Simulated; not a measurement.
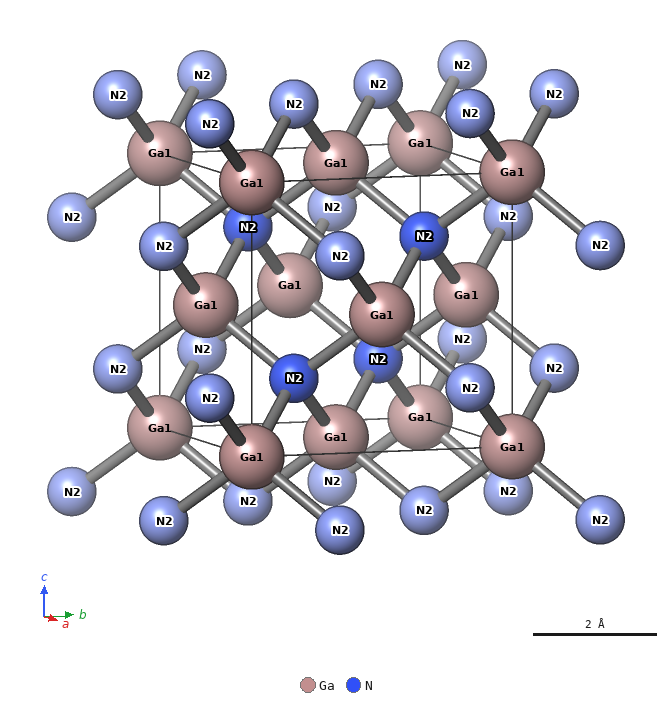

The structure (ball-and-stick view of the cell 4 times as large as that of the calculation, set on its symmetry axes, seen slightly off an axis; neighbours outside the cell are drawn fainter; atoms are numbered from 1 in the order of the input). Near neighbours in the crystal (not all of them lie inside the picture): Ga has 4 N at 1.95 Å; N has 4 Ga at 1.95 Å.

## Run report: GaN, field-gradient calculation

- system: GaN (F-43m, 2 atoms in the cell)
- method: DFT, PBE, plane waves, PAW, no spin polarisation

The structure derives from a Materials Project entry. Figures and captions count atoms from 1; the log counts them from 0 in places.

### Input
```yaml
crystal:
  lattice:
    - [0.0, 2.2535006075, 2.2535006075]
    - [2.2535006075, 0.0, 2.2535006075]
    - [2.2535006075, 2.2535006075, 0.0]
  atoms:
    - { symbol: Ga, position: [0.0, 0.0, 0.0] }
    - { symbol: "N", position: [0.25, 0.25, 0.25] }
kpoints:
  mp_grid: { grid: [16, 16, 16] }
scf:
  occupations: { method: fermi_dirac, width: 0.02 }
hamiltonian:
  xc: pbe
  pseudopotentials: { kind: paw, frozen_core: stored }
output:
  forces: true
  stress: true
  populations: true
  efg: { quadrupole_moments_barn: { Ga: 0.107, "N": 0.02044 } }
accuracy: low
```

Hardware: 1 thread of AMD EPYC (Zen 5), 64 GiB of memory available, shared host.

Command:
```bash
dft run input.yaml --threads 1 --pin off --max-ram 3072MiB --backend cpu --events-out ev --progress --plain --runs-dir out
```

### Log
```
Engine: dft, x86_64-unknown-linux-gnu
Pseudopotentials: kind: paw
Pseudopotential: Ga, paw, valence charge 13, recommended cutoff 420 eV (normal), Ga.paw
Pseudopotential: N, paw, valence charge 5, recommended cutoff 420 eV (normal), N.paw
Functional definition: PBE
  parameter kappa = 0.804
  parameter beta = 0.06672455060314922
  exchange = pbe_x(kappa = kappa, mu = beta*pi^2/3)
  correlation = pbe_c(beta = beta)
Crystal: 2 atoms, lattice volume = 22.888 Å³
Basis set: ecut = 420 eV, 459 PW (Γ), exchange–correlation on 48×48×48 points (8 copies of the dense FFT grid, shifted against one another)
Bands: 13, of which v1, the nominal top of the filled ones, is band 9 counted from 1 (8 counted from 0)
Symmetry: 24 space group operations
Space group: F-43m (ITA 216), of the structure as read, at distance tolerance 2.8e-5 Å
k-points: 145 of 4096 (time reversal used)
Non-local potential: Ga, projectors of the file, l = 0: 2, l = 1: 2, l = 2: 3, l = 3: 1
Non-local potential: N, projectors of the file, l = 0: 2, l = 1: 2, l = 2: 1
PAW form: soft (Blöchl's): semilocal exchange-correlation on the pseudo side does not see the compensation charge
PAW one-centre angular grid: Ga, 590 points (default); XC on 64 Gauss nodes
PAW one-centre angular grid: N, 110 points (default); XC on 64 Gauss nodes
Initial density: superposition of atomic densities (neutral atoms: chi_scale 0, normalization atom), corrected by the library's trained network
Initial wavefunctions: pseudopotential atomic-orbital guess
Functional: x = pbe(κ = 0.804, μ = 0.2195149727645171), c = pbe(β = 0.06672455060314922)
SCF iter   1: F=—  HF=-4167.897983 eV  |F-HF|=—  |Δ(HF+E_count)|=         —  Δρ=6.29e-4  dr2=3.12e-5  ethr=1.77e-3  ⟨swp⟩=5.0  Hψ=10128  notcnv=0
preconditioner: auto → none  [insulator: Δε(μ)=1.714 eV  Ē_g=18.751 eV  σ=0.020 eV  W_gap=1.00  n_scr=8 (ndim 8)  ℏωp=32.9 eV  f_vac=0.001  D(μ)=0.00/eV (n_scr^D=0)  ε∞_Penn≈4.1]
SCF iter   2: F=—  HF=-4167.898272 eV  |F-HF|=—  |Δ(HF+E_count)|=   2.89e-4  Δρ=3.42e-4  dr2=9.65e-6  ethr=1.73e-7  ⟨swp⟩=2.8  Hψ=4643  notcnv=0
SCF iter   3: F=—  HF=-4167.898316 eV  |F-HF|=—  |Δ(HF+E_count)|=   4.36e-5  Δρ=1.18e-4  dr2=1.16e-6  ethr=5.36e-8  ⟨swp⟩=2.0  Hψ=3102  notcnv=0
SCF iter   4: F=—  HF=-4167.898322 eV  |F-HF|=—  |Δ(HF+E_count)|=   5.71e-6  Δρ=2.41e-5  dr2=9.45e-8  ethr=6.43e-9  ⟨swp⟩=2.0  Hψ=3190  notcnv=0
iter 5 did not close the SCF: its close was put off for the readings that it lacked (scf_convergence_deferred on its scf_iter line)
SCF iter   5: F=-4167.898322 eV  HF=-4167.898322 eV  |F-HF|=9.07e-9  |Δ(HF+E_count)|=   1.43e-9  Δρ=1.04e-5  dr2=9.28e-9  ethr=5.25e-10  ⟨swp⟩=2.0  Hψ=3190  notcnv=0
SCF iter   6: F=-4167.898322 eV  HF=-4167.898322 eV  |F-HF|=1.28e-10  |Δ(HF+E_count)|=   1.12e-8  Δρ=1.89e-6  dr2=3.15e-10  ethr=5.15e-11  ⟨swp⟩=1.3  Hψ=5842  notcnv=0
SCF 1 converged in 6 iterations: F = -4167.898322 eV  dr2 = 3.15e-10
  greatest PAW one-centre occupation: 0.995 electrons in one spin orbital (limit 2), on the Ga atom at site 0 (counted from 0), in its partial waves of l = 2
```

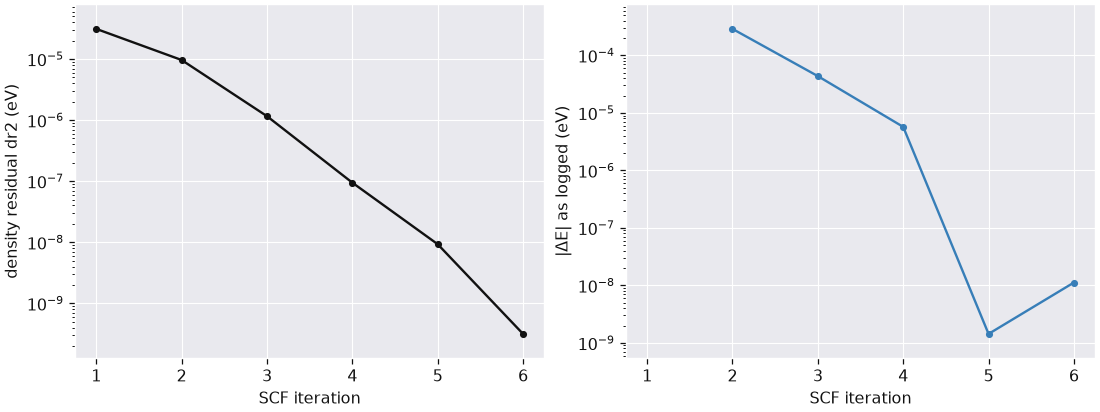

Convergence of the self-consistent field: density residual dr2 and size of the energy change against the SCF iteration. The residual falls at every step.

```
SCF converged after 6 iterations
Free energy (F): -4167.898322 eV
Harris-Foulkes:  -4167.898322 eV  (|F-HF|=1.28e-10)
Internal energy: -4167.898322 eV  (E = F + TS)
E sigma→0 (E₀):  -4167.898322 eV
Fermi energy:    10.526387 eV
--- Per-component energies (eV) ---
  E_band       = -5.648597
  E_kinetic    = 247.128565
  E_local      = -1949.938804  (includes V_loc(G=0)·N_el)
  E_nonlocal   = 474.309054
  E_hartree    = 897.107221
  E_xc         = -128.820128
  E_vxc        = -134.163768  (∫ρ·V_xc dr)
  E_paw        = -2120.249414  (= ΣΔE_a)
  E_vpaw       = -437.197512  (= ΣTr[D̂ρ^β])
  E_aug_tail   = 0.000139  (compensation charges beyond the density's cutoff)
  E_ewald      = -1587.434954
  E_smearing   = -0.000000  (= −TS)
  E_closure    = -0.000000  (closes the sum)
  Σ components = -4167.898322   (vs F -4167.898322, Δ=0.00e0)
--- Forces (eV/Å), atoms counted from 1 ---
  atom   1  Ga     0.00000000     0.00000000     0.00000000
  atom   2  N     -0.00000000    -0.00000000    -0.00000000
  max |Σ_I F_I| component: 6.01e-17 eV/Å
--- Stress (GPa, compression-positive) ---
        5.033024       0.000000      -0.000000
        0.000000       5.033024       0.000000
       -0.000000       0.000000       5.033024
  P = ⅓ Tr σ = 5.0330 GPa (50.330 kbar)
--- PAW observables at the nuclei: V_zz in 10²¹ V/m², potentials from the cell's mean, atoms counted from 1 ---
  atom   1  Ga V_zz =    -0.000000   η = 0.0000   by run symmetry: forbidden   C_q = -0.0000 MHz
            electrostatic potential = -4134.559983 V   contact ρ = none
  atom   2  N  V_zz =    +0.000000   η = 0.0000   by run symmetry: forbidden   C_q = +0.0000 MHz
            electrostatic potential = -517.992669 V   contact ρ = none
--- Band table (eV; the first three rows and the last of 145) ---
  k-point 0: bands = ["-6.2814", "-3.8374", "-3.8374", "-3.8374", "-3.5203", "-3.5203", "9.6497", "9.6497", "9.6497", "11.3667", "19.9613", "19.9613", "19.9613"]
  k-point 1: bands = ["-6.2377", "-3.8319", "-3.8319", "-3.8227", "-3.5209", "-3.5209", "9.1290", "9.6071", "9.6071", "11.7942", "19.7430", "20.0299", "20.0299"]
  k-point 2: bands = ["-6.1150", "-3.8169", "-3.8169", "-3.7717", "-3.5220", "-3.5220", "8.1215", "9.4884", "9.4884", "12.5178", "19.2541", "20.1977", "20.1977"]
  k-point 144: bands = ["-5.2272", "-3.6903", "-3.6644", "-3.5115", "-3.5099", "-1.5454", "3.9558", "5.9585", "6.0138", "15.8702", "18.0346", "19.9147", "20.7600"]
--- Löwdin populations: 2 sites ---
  site symbol       q [e]
     0     Ga     12.2418
     1      N      5.7230
  spilling = 0.001957 (of n_electrons = 18.000000)
```

### File populations.tsv
```
# site	symbol	l	j	q
# orbitals = lowdin
# n_electrons = 18.000000
# spilling = 0.001957
0	Ga	0_4S	-	0.829891
0	Ga	1_4P	-	1.433756
0	Ga	2_3D	-	9.978169
1	N	0_2S	-	1.410775
1	N	1_2P	-	4.312187
```

### Summary

```tsv
quantity	value
outcome	converged
space group (tolerance 0.01 Å)	F-43m (216)
electrons treated	18
free energy	−4167.8983 eV
Fermi energy	10.526 eV
gap on the k-point mesh	1.72 eV
pressure	5.03 GPa
field gradient V_zz (10²¹ V/m²)	zero at all sites
largest force (length of the vector), held atoms and coordinates included	under 0.001 eV/Å
wall time	1.6 s
peak memory	0.4 GiB
```

### Remarks

Settings chosen away from the usual ones: accuracy = "low", kpoints.mp_grid.grid = [16, 16, 16]. These settings are looser than, or depart from, a standard set-up, so the numbers are not reference values for this system. The input asks for low accuracy.
